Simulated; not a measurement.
**Li3VGa3: one candidate of a structure search**

Where does this trial cell of Li3VGa3 go when cell and atoms are let free?

Method: DFT PBE, scalar-relativistic, plane waves, PAW.

### 1 The starting structure

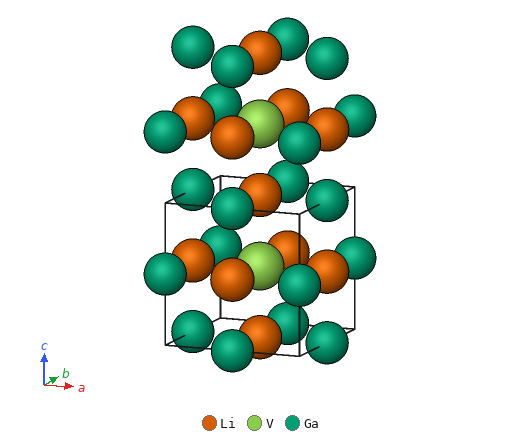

Start, viewed slightly off an axis; lithium orange, vanadium green, gallium teal. 1×1×2 cells are drawn. Atoms on the faces are drawn again on the opposite ones.

Coordinates:

```cif
data_structure
_symmetry_space_group_name_H-M 'Pm-3m'
_symmetry_Int_Tables_number 221
_cell_length_a 4.8101
_cell_length_b 4.8101
_cell_length_c 4.8101
_cell_angle_alpha 90.000
_cell_angle_beta 90.000
_cell_angle_gamma 90.000
_cell_volume 111.29
loop_
_atom_site_label
_atom_site_type_symbol
_atom_site_symmetry_multiplicity
_atom_site_Wyckoff_symbol
_atom_site_fract_x
_atom_site_fract_y
_atom_site_fract_z
_atom_site_occupancy
Li1 Li 3 c 0.00000 0.50000 0.50000 1
V1 V 1 b 0.50000 0.50000 0.50000 1
Ga1 Ga 3 d 0.00000 0.00000 0.50000 1
```

The cell is invented: species swapped into a database cell of La3GaBr3 (Pm-3m, No. 221), with Li on the La sites, V on the Ga sites and Ga on the Br sites. Lengths come from tabulated atomic sizes and are only a guess.

### 2 The guess as it stands, on a coarse mesh

input.yaml

```yaml
crystal:
  lattice:
    - [4.81009161, 0.0, 0.0]
    - [0.0, 4.81009161, 0.0]
    - [0.0, 0.0, 4.81009161]
  atoms:
    - { symbol: Li, position: [0.0, 0.5, 0.5] }
    - { symbol: Li, position: [0.5, 0.0, 0.5] }
    - { symbol: Li, position: [0.5, 0.5, 0.0] }
    - { symbol: V, position: [0.5, 0.5, 0.5], spin: 2.0 }
    - { symbol: Ga, position: [0.0, 0.0, 0.5] }
    - { symbol: Ga, position: [0.5, 0.0, 0.0] }
    - { symbol: Ga, position: [0.0, 0.5, 0.0] }
basis:
  ecutwfc: 420
kpoints:
  mp_grid: { grid: [4, 4, 4] }
hamiltonian:
  xc: pbe
scf:
  occupations: { method: gaussian, width: 0.1 }
  lower_state_search: "off"
output:
  forces: true
  stress: true
  eigenvalues: true
  populations: true
magnetization:
  spin_polarized: true
```

Command:

```bash
> dft run input.yaml --threads 1 --pin off --max-ram 2560MiB --backend cpu --events-out ev --progress --plain --runs-dir out
```

What it wrote (excerpt; [...] marks lines left out):

```text
[...]
SCF converged after 17 iterations
Magnetization: 3.2912 μB (32.1456 up, 28.8544 down)
Absolute magnetization: 3.8258 μB (∫|ρ↑−ρ↓|, with the PAW one-centre terms)
Spin contamination: 0.2525 ħ² per cell (⟨S²⟩ above its minimum at these occupations)
Per-site moments (μB) at R_I (Å): [(0.059155676356614374, 0.9920813945625), (0.05915567635661471, 0.9920813945625), (0.059155676356614784, 0.9920813945625), (2.4679390448452576, 0.9920813945625), (-0.020875822664515032, 0.9920813945625), (-0.02087582266451469, 0.9920813945625), [...]
Free energy (F): -14872.007981 eV
[...]
E sigma→0 (E₀):  -14871.997094 eV
Entropy (-TS):   -0.021774 eV (-3.111 meV/atom)
Fermi energy:    7.748378 eV
[...]
  atom   5  Ga     0.00000000    -0.00000000     0.00000000
  atom   6  Ga     0.00000000    -0.00000000    -0.00000000
  atom   7  Ga     0.00000000     0.00000000     0.00000000
[...]
--- Stress (GPa, compression-positive) ---
        6.051757       0.000000       0.000000
       -0.000000       6.051757       0.000000
       -0.000000       0.000000       6.051757
  P = ⅓ Tr σ = 6.0518 GPa (60.518 kbar)
--- Band table (eV; the first three rows and the last of 20) ---
[...]
--- Löwdin populations: 7 sites ---
  site symbol       q [e]    m [muB]
     0     Li      2.3321     0.0169
     1     Li      2.3321     0.0169
     2     Li      2.3321     0.0169
     3      V     12.7199     3.4584
     4     Ga     13.6418    -0.1112
     5     Ga     13.6418    -0.1112
     6     Ga     13.6418    -0.1112
  spilling = 0.005877 (of n_electrons = 61.000000)
```

Wall time 7.7 s (1 thread of Intel Xeon 6975P-C (Granite Rapids), shared host); peak memory 0.43 GiB.

Per atom:

| atom | moment in the atom's sphere (μB) | Löwdin electrons |
| --- | --- | --- |
| Li1 | 0.06 | 2.33 |
| Li2 | 0.06 | 2.33 |
| Li3 | 0.06 | 2.33 |
| V4 | 2.47 | 12.72 |
| Ga5 | -0.02 | 13.64 |
| Ga6 | -0.02 | 13.64 |
| Ga7 | -0.02 | 13.64 |

The Löwdin counts miss 0.36 of the 61 electrons, which the atomic orbitals do not span, so they are no charges.

The probe gives pressure 6.1 GPa, largest force 0.00 eV/Å, gap on this mesh none (metal). A cheap, loose relaxation comes first.

### 3 Coarse relaxation

Changes to input.yaml since step 2:

```diff
@@ -29 +29,6 @@
   spin_polarized: true
+relax:
+  adjacent_minimum: "off"
+  f_tol: 0.04
+  max_steps: 70
+  cell: { stress_tol: 0.4 }
```

Command:

```bash
> dft run input.yaml --threads 1 --pin off --max-ram 2560MiB --backend cpu --events-out ev --progress --plain --runs-dir out
```

What it wrote:

```text
Warning: RAYON_NUM_THREADS=1 ignored (pool sized by the plan → 1); use --threads N
Engine: dft, x86_64-unknown-linux-gnu
Pseudopotentials: kind: paw
Pseudopotential: Li, paw, valence charge 3, recommended cutoff 420 eV (normal), Li.paw
Pseudopotential: V, paw, valence charge 13, recommended cutoff 420 eV (normal), V.paw
Pseudopotential: Ga, paw, valence charge 13, recommended cutoff 420 eV (normal), Ga.paw
Functional definition: PBE
  parameter kappa = 0.804
  parameter beta = 0.06672455060314922
  exchange = pbe_x(kappa = kappa, mu = beta*pi^2/3)
  correlation = pbe_c(beta = beta)
Crystal: 7 atoms, lattice volume = 111.291 Å³
Basis set: ecut = 420 eV, 2109 PW (Γ), exchange–correlation on 72×72×72 points (8 copies of the dense FFT grid, shifted against one another)
Bands: 39, of which v1, the nominal top of the filled ones, is band 31 counted from 1 (30 counted from 0)
Symmetry: 48 space group operations
Space group: Pm-3m (ITA 221), of the structure as read, at distance tolerance 4.8e-5 Å
Magnetic group: BNS 221.92 (UNI 1594), of the structure as read, at distance tolerance 4.8e-5 Å
k-points: 10 of 64
Non-local potential: Li, projectors of the file, l = 0: 3, l = 1: 2, l = 2: 1
Non-local potential: V, projectors of the file, l = 0: 3, l = 1: 2, l = 2: 3, l = 3: 1
Non-local potential: Ga, projectors of the file, l = 0: 2, l = 1: 2, l = 2: 3, l = 3: 1
PAW form: soft (Blöchl's): semilocal exchange-correlation on the pseudo side does not see the compensation charge
PAW one-centre angular grid: Li, 110 points (default); XC on 64 Gauss nodes
PAW one-centre angular grid: V, 590 points (default); XC on 64 Gauss nodes
PAW one-centre angular grid: Ga, 590 points (default); XC on 64 Gauss nodes
Initial density: superposition of atomic densities (chi_scale 0.1, normalization cell, long waves kept (reshape's long-wave potential 0.01 eV rms))
Starting moments: Σ|m| = 2 μB on 1 of 7 sites
Initial wavefunctions: pseudopotential atomic-orbital guess
Functional: x = pbe(κ = 0.804, μ = 0.2195149727645171), c = pbe(β = 0.06672455060314922)
SCF iter   1: F=—  HF=-14878.617633 eV  |F-HF|=—  |Δ(HF+E_count)|=         —  Δρ=9.83e-2 (↑9.33e-2 ↓9.83e-2)  dr2=8.32e1  dr2_m=6.33e-2  M=1.736 μB ∫|m|=2.136 μB  β_m=1.00  ethr=3.10e-3  ⟨swp⟩=7.2  Hψ=2969  notcnv=0  defer=1
preconditioner: auto → Resta (q_TF=auto, 2.468 Å⁻¹)  ε∞=6.0  [insulator: Δε(μ)=0.125 eV  Ē_g=10.836 eV  σ=0.100 eV  W_gap=0.60  n_scr=26 (ndim 8)  ℏωp=24.1 eV  f_vac=0.000  D(μ)=3.29/eV (n_scr^D=26)  ε∞_Penn≈6.0]
spin=Collinear: Resta preconditioning applied to the charge; magnetization (m = ρ↑ − ρ↓) channel mixes plain (no charge-response kernel on spin).
SCF iter   2: F=—  HF=-14877.259353 eV  |F-HF|=—  |Δ(HF+E_count)|=    1.36e0  Δρ=1.18e-1 (↑1.18e-1 ↓4.82e-2)  dr2=4.19e1  dr2_m=1.33e0  M=0.581 μB ∫|m|=0.760 μB  β_m=0.30  ethr=3.10e-3  ⟨swp⟩=4.0  Hψ=1836  notcnv=0  defer=47
preconditioner: auto → Kerker (q_TF=auto, 2.468 Å⁻¹)  [metal: Δε(μ)=0.066 eV  Ē_g=13.050 eV  σ=0.100 eV  W_gap=0.36  n_scr=26 (ndim 8)  ℏωp=24.1 eV  f_vac=0.000  D(μ)=5.22/eV (n_scr^D=32)]
spin=Collinear: Kerker preconditioning applied to the charge; magnetization (m = ρ↑ − ρ↓) channel mixes plain (no charge-response kernel on spin).
SCF iter   3: F=—  HF=-14872.650266 eV  |F-HF|=—  |Δ(HF+E_count)|=    4.61e0  Δρ=2.63e-2 (↑2.63e-2 ↓2.36e-2)  dr2=3.44e0  dr2_m=6.73e-2  M=1.559 μB ∫|m|=1.919 μB  β_m=1.00  ethr=3.10e-3  ⟨swp⟩=3.1  Hψ=1779  notcnv=0  defer=35
SCF iter   4: F=—  HF=-14873.168127 eV  |F-HF|=—  |Δ(HF+E_count)|=   5.18e-1  Δρ=8.50e-2 (↑8.50e-2 ↓2.14e-2)  dr2=2.10e1  dr2_m=1.11e0  M=2.641 μB ∫|m|=2.998 μB  β_m=1.00  ethr=3.10e-3  ⟨swp⟩=2.9  Hψ=1698  notcnv=0  defer=35
SCF iter   5: F=—  HF=-14871.811059 eV  |F-HF|=—  |Δ(HF+E_count)|=    1.36e0  Δρ=1.54e-2 (↑1.54e-2 ↓8.59e-3)  dr2=8.62e-1  dr2_m=5.11e-2  M=2.343 μB ∫|m|=2.964 μB  β_m=0.30  ethr=3.10e-3  ⟨swp⟩=2.8  Hψ=1606  notcnv=0  defer=34
SCF iter   6: F=—  HF=-14871.844414 eV  |F-HF|=—  |Δ(HF+E_count)|=   3.34e-2  Δρ=1.80e-2 (↑1.80e-2 ↓7.19e-3)  dr2=3.19e-1  dr2_m=1.34e-1  M=2.969 μB ∫|m|=3.459 μB  β_m=1.00  ethr=1.41e-3  ⟨swp⟩=2.1  Hψ=1029  notcnv=0  defer=36
SCF iter   7: F=—  HF=-14871.935552 eV  |F-HF|=—  |Δ(HF+E_count)|=   9.11e-2  Δρ=1.34e-2 (↑1.34e-2 ↓3.32e-3)  dr2=3.55e-1  dr2_m=3.91e-2  M=3.311 μB ∫|m|=3.773 μB  β_m=1.00  ethr=5.23e-4  ⟨swp⟩=2.1  Hψ=922  notcnv=0  defer=36
SCF iter   8: F=—  HF=-14871.950979 eV  |F-HF|=—  |Δ(HF+E_count)|=   1.54e-2  Δρ=3.10e-3 (↑2.59e-3 ↓3.10e-3)  dr2=5.89e-2  dr2_m=6.11e-4  M=3.313 μB ∫|m|=3.805 μB  β_m=1.00  ethr=5.23e-4  ⟨swp⟩=2.0  Hψ=953  notcnv=0  defer=43
SCF iter   9: F=—  HF=-14871.981947 eV  |F-HF|=—  |Δ(HF+E_count)|=   3.10e-2  Δρ=1.80e-3 (↑1.80e-3 ↓1.08e-3)  dr2=1.74e-3  dr2_m=1.94e-3  M=3.257 μB ∫|m|=3.778 μB  β_m=0.30  ethr=9.65e-5  ⟨swp⟩=1.9  Hψ=879  notcnv=0  defer=43
Mixer restart at iter 9: flushing history
spin-set hold released at iteration 9 (site moments contracting): the magnetisation degrees of freedom join the quasi-Newton model from the next iteration; the mixer history was flushed
SCF iter  10: F=—  HF=-14871.994795 eV  |F-HF|=—  |Δ(HF+E_count)|=   1.28e-2  Δρ=7.24e-4 (↑4.21e-4 ↓7.24e-4)  dr2=1.45e-3  dr2_m=1.70e-4  M=3.279 μB ∫|m|=3.800 μB  β_m=0.65  ethr=2.85e-6  ⟨swp⟩=2.4  Hψ=1370  notcnv=0  defer=42
SCF iter  11: F=—  HF=-14872.009107 eV  |F-HF|=—  |Δ(HF+E_count)|=   1.43e-2  Δρ=3.52e-3 (↑3.52e-3 ↓5.91e-4)  dr2=2.56e-2  dr2_m=2.49e-3  M=3.233 μB ∫|m|=3.772 μB  β_m=0.52  ethr=2.37e-6  ⟨swp⟩=2.0  Hψ=1438  notcnv=0  defer=42
SCF iter  12: F=—  HF=-14872.007964 eV  |F-HF|=—  |Δ(HF+E_count)|=   1.14e-3  Δρ=6.54e-4 (↑6.54e-4 ↓2.42e-4)  dr2=4.96e-4  dr2_m=1.85e-4  M=3.292 μB ∫|m|=3.823 μB  β_m=0.58  ethr=2.37e-6  ⟨swp⟩=2.0  Hψ=1392  notcnv=0  defer=42
SCF iter  13: F=—  HF=-14872.007970 eV  |F-HF|=—  |Δ(HF+E_count)|=   5.57e-6  Δρ=3.42e-4 (↑3.42e-4 ↓1.36e-4)  dr2=1.68e-4  dr2_m=4.94e-5  M=3.291 μB ∫|m|=3.823 μB  β_m=0.77  ethr=8.13e-7  ⟨swp⟩=1.2  Hψ=743  notcnv=0  defer=42
SCF iter  14: F=—  HF=-14872.007979 eV  |F-HF|=—  |Δ(HF+E_count)|=   8.99e-6  Δρ=6.11e-5 (↑6.11e-5 ↓3.04e-5)  dr2=1.26e-5  dr2_m=8.00e-7  M=3.290 μB ∫|m|=3.823 μB  β_m=0.89  ethr=2.76e-7  ⟨swp⟩=2.1  Hψ=864  notcnv=0  defer=42
SCF iter  15: F=—  HF=-14872.007981 eV  |F-HF|=—  |Δ(HF+E_count)|=   1.87e-6  Δρ=3.12e-5 (↑3.12e-5 ↓1.29e-5)  dr2=2.33e-6  dr2_m=2.25e-7  M=3.291 μB ∫|m|=3.824 μB  β_m=0.94  ethr=2.06e-8  ⟨swp⟩=2.5  Hψ=1161  notcnv=0  defer=42
SCF iter  16: F=—  HF=-14872.007981 eV  |F-HF|=—  |Δ(HF+E_count)|=   9.22e-8  Δρ=6.25e-6 (↑6.25e-6 ↓3.68e-6)  dr2=1.88e-7  dr2_m=5.61e-9  M=3.291 μB ∫|m|=3.825 μB  β_m=0.97  ethr=3.82e-9  ⟨swp⟩=2.2  Hψ=988  notcnv=0  defer=42
SCF iter  17: F=-14872.007981 eV  HF=-14872.007981 eV  |F-HF|=1.95e-9  |Δ(HF+E_count)|=   1.27e-8  Δρ=1.99e-6 (↑1.99e-6 ↓7.79e-7)  dr2=4.83e-9  dr2_m=1.45e-9  M=3.291 μB ∫|m|=3.824 μB  ethr=1.64e-10  ⟨swp⟩=8.5  Hψ=2743  notcnv=0
SCF 1 converged in 17 iterations: F = -14872.007981 eV  dr2 = 4.83e-9
relax step   1: F+E_penalty+E_count = -14872.00798077 eV  Δ(F+E_penalty+E_count) = +0.000e0 eV  max|allowed force component| = 3.358e-29 eV/Å  Δτ_max = 0.0000 Å  P = +6.052 GPa  Ω = 111.291 Å³  (17 SCF iters, dr2 threshold 1.00e-7 eV, accepted)
[... 23 lines left out ...]
relax step   2: F+E_penalty+E_count = -14872.25968969 eV  Δ(F+E_penalty+E_count) = -2.517e-1 eV  max|allowed force component| = 1.442e-29 eV/Å  Δτ_max = 0.0000 Å  P = +2.197 GPa  Ω = 121.455 Å³  energy of the carried Pulay correction = -1.897e-3 eV  (12 SCF iters, dr2 threshold 7.00e-7 eV, accepted)
[... 21 lines left out ...]
relax step   3: F+E_penalty+E_count = -14872.31225664 eV  Δ(F+E_penalty+E_count) = -5.257e-2 eV  max|allowed force component| = 5.424e-29 eV/Å  Δτ_max = 0.0000 Å  P = +0.479 GPa  Ω = 128.116 Å³  energy of the carried Pulay correction = -3.054e-3 eV  (13 SCF iters, dr2 threshold 7.00e-7 eV, accepted)
[... 14 lines left out ...]
relax step   4: F+E_penalty+E_count = -14872.31519461 eV  Δ(F+E_penalty+E_count) = -2.938e-3 eV  max|allowed force component| = 1.339e-28 eV/Å  Δτ_max = 0.0000 Å  P = +0.053 GPa  Ω = 130.104 Å³  energy of the carried Pulay correction = -3.387e-3 eV  (9 SCF iters, dr2 threshold 5.73e-7 eV, accepted)
[... 14 lines left out ...]
relax step   5: F+E_penalty+E_count = -14872.31965926 eV  Δ(F+E_penalty+E_count) = -4.465e-3 eV  max|allowed force component| = 7.670e-29 eV/Å  Δτ_max = 0.0000 Å  P = +0.101 GPa  Ω = 130.104 Å³  stress off target by 1.01e-1 GPa  SCF on the basis re-selected at this cell (its energy is not comparable with the rows above)  (9 SCF iters)
basis re-selected at this cell: Δ(F+E_penalty+E_count) = -4.465e-3 eV, ΔP = +0.049 GPa vs the last step (what re-selecting the basis moved, of the pressure what is left beyond the Pulay correction that the steps carried, after the strain that the cell walked since its last selection, with what the two solves' SCF thresholds leave and, on support functions, any second-order correction that the steps lacked; it is no measure of the basis error at this ecutwfc). This SCF's stress stands 1.01e-1 GPa from its target on what of the cell is left free (relax.cell.stress_tol is 4.00e-1 GPa) and its largest allowed force component is 7.67e-29 eV/Å (relax.f_tol is 4.00e-2 eV/Å): within both
SCF converged after 9 iterations
Magnetization: 3.4751 μB (32.2375 up, 28.7625 down)
Absolute magnetization: 4.0986 μB (∫|ρ↑−ρ↓|, with the PAW one-centre terms)
Spin contamination: 0.3168 ħ² per cell (⟨S²⟩ above its minimum at these occupations)
Per-site moments (μB) at R_I (Å): [(0.05713528363895977, 1.0451003978241915), (0.057135283638959485, 1.0451003978241915), (0.05713528363896017, 1.0451003978241915), (2.70444683956728, 1.0451003978241915), (-0.027200456900893347, 1.0451003978241915), (-0.027200456900893635, 1.0451003978241915), (-0.02720045690089342, 1.0451003978241915)]
Free energy (F): -14872.319659 eV
Harris-Foulkes:  -14872.319659 eV  (|F-HF|=3.77e-10)
Internal energy: -14872.293370 eV  (E = F + TS)
E sigma→0 (E₀):  -14872.306514 eV
Entropy (-TS):   -0.026290 eV (-3.756 meV/atom)
Fermi energy:    6.169043 eV
--- Per-component energies (eV) ---
  E_band       = -739.111577
  E_kinetic    = 742.808877
  E_local      = -7864.325485  (includes V_loc(G=0)·N_el)
  E_nonlocal   = 1127.221214
  E_hartree    = 3542.705078
  E_xc         = -366.626937
  E_vxc        = -375.325666  (∫ρ·V_xc dr)
  E_paw        = -7134.378286  (= ΣΔE_a)
  E_vpaw       = -1454.900898  (= ΣTr[D̂ρ^β])
  E_aug_tail   = 0.000019  (compensation charges beyond the density's cutoff)
  E_ewald      = -4919.697849
  E_smearing   = -0.026290  (= −TS)
  E_closure    = -0.000000  (closes the sum)
  Σ components = -14872.319659   (vs F -14872.319659, Δ=0.00e0)
--- Forces (eV/Å), atoms counted from 1 ---
  atom   1  Li     0.00000000    -0.00000000     0.00000000
  atom   2  Li     0.00000000    -0.00000000     0.00000000
  atom   3  Li    -0.00000000    -0.00000000     0.00000000
  atom   4  V     -0.00000000    -0.00000000     0.00000000
  atom   5  Ga    -0.00000000     0.00000000    -0.00000000
  atom   6  Ga     0.00000000     0.00000000     0.00000000
  atom   7  Ga     0.00000000     0.00000000     0.00000000
  max |Σ_I F_I| component: 8.69e-29 eV/Å
--- Stress (GPa, compression-positive) ---
        0.101490       0.000000      -0.000000
        0.000000       0.101490       0.000000
       -0.000000       0.000000       0.101490
  P = ⅓ Tr σ = 0.1015 GPa (1.015 kbar)
--- Band table (eV; the first three rows and the last of 20) ---
  k-point 0 ↑: bands = ["-58.5524", "-39.7429", "-39.7399", "-39.7399", "-32.4628", "-32.4628", "-32.4628", "-8.6031", "-8.5891", "-8.5891", "-8.5891", "-8.5659", "-8.5659", "-8.5542", "-8.5542", "-8.5190", "-8.5190", "-8.5190", "-8.5184", "-8.5090", "-8.5090", "-8.5090", "-1.7307", "2.2089", "2.2089", "3.9714", "3.9714", "3.9714", "5.7302", "5.7302", "5.7529", "5.7529", "5.7529", "6.3693", "7.6106", "7.6106", "7.6106", "9.6196", "9.6196"]
[... 3 lines left out ...]
--- Relaxed structure (4 steps of the walk, 4 accepted, 1 SCFs on fresh bases) ---
  F+E_penalty+E_count = -14872.31965926 eV   max|allowed force component| = 7.670e-29 eV/Å   (the final SCF, on the basis selected at the relaxed cell)
  cell:  # Å, volume = 130.1045 Å³
    - [5.067153443996081, 3.113586743426031e-33, 0.0]
    - [3.883958721180926e-33, 5.067153443996081, 0.0]
    - [-5.135813185032628e-34, 0.0, 5.067153443996081]
  atoms:
    - { symbol: Li, position: [-8.192577572621581e-38, 0.49999999999999994, 0.49999999999999994] }
    - { symbol: Li, position: [0.49999999999999994, -3.723899020523472e-39, 0.49999999999999994] }
    - { symbol: Li, position: [0.49999999999999994, 0.49999999999999994, -5.027263513723024e-38] }
    - { symbol: V, position: [0.49999999999999994, 0.49999999999999994, 0.49999999999999994] }
    - { symbol: Ga, position: [-5.772043305179053e-37, -1.07993068364359e-37, 0.49999999999999994] }
    - { symbol: Ga, position: [0.49999999999999994, 2.048144399890014e-37, 2.7929241758416036e-38] }
    - { symbol: Ga, position: [-4.2080057656745605e-37, 0.49999999999999994, 2.7929241758416036e-38] }
--- Löwdin populations: 7 sites ---
  site symbol       q [e]    m [muB]
     0     Li      2.3614     0.0176
     1     Li      2.3614     0.0176
     2     Li      2.3614     0.0176
     3      V     12.6780     3.6774
     4     Ga     13.6256    -0.1248
     5     Ga     13.6256    -0.1248
     6     Ga     13.6256    -0.1248
  spilling = 0.005916 (of n_electrons = 61.000000)
```

Wall time 23 s (1 thread of Intel Xeon 6975P-C (Granite Rapids), shared host); peak memory 0.48 GiB.

The steps of the relaxation:

```
step  E - E(step 1) (eV/cell)  largest force component (eV/Å)  pressure (GPa)  volume (Å³)
   1                   0.0000                          0.0000            6.05       111.29
   2                  -0.2517                          0.0000            2.20       121.46
   3                  -0.3043                          0.0000            0.48       128.12
   4                  -0.3072                          0.0000            0.05       130.10
   5                  -0.3117                          0.0000            0.10       130.10
```

Step 1 is the start. Step 5 repeats the geometry before it on a plane-wave basis chosen anew for that cell, so its energy need not be comparable with the rows above.

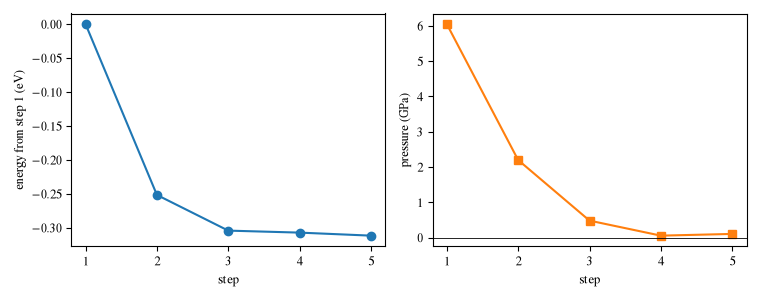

Energy and pressure along the relaxation.

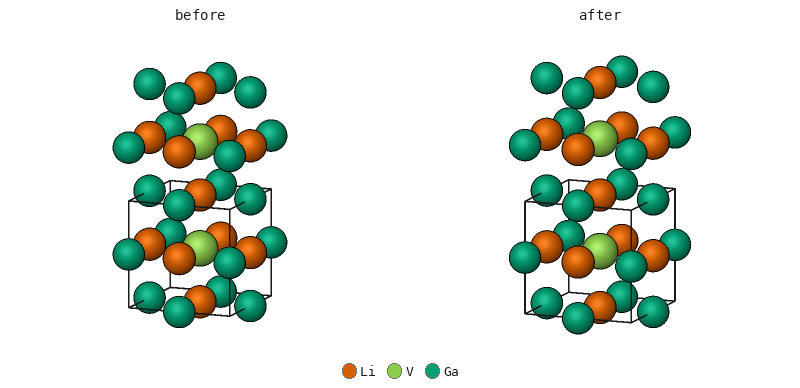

The structure before (left) and after (right) the relaxation, drawn at the same scale.

|  | before | after | change |
| --- | --- | --- | --- |
| a (Å) | 4.810 | 5.067 | +5.3 % |
| b (Å) | 4.810 | 5.067 | +5.3 % |
| c (Å) | 4.810 | 5.067 | +5.3 % |
| volume (Å³/atom) | 15.90 | 18.59 | +16.9 % |
| shortest distance (Å) | 2.405 | 2.534 | +5.3 % |
| space group (0.01 Å) | Pm-3m | Pm-3m | same |

The run keeps the 48 symmetry operations of the start, so it could not have lowered the symmetry.

By site:

| atom | moment in the atom's sphere (μB) | Löwdin electrons |
| --- | --- | --- |
| Li1 | 0.06 | 2.36 |
| Li2 | 0.06 | 2.36 |
| Li3 | 0.06 | 2.36 |
| V4 | 2.70 | 12.68 |
| Ga5 | -0.03 | 13.63 |
| Ga6 | -0.03 | 13.63 |
| Ga7 | -0.03 | 13.63 |

The Löwdin counts miss 0.36 of the 61 electrons, which the atomic orbitals do not span, so they are no charges.

(Continued in part 2 of 3.)
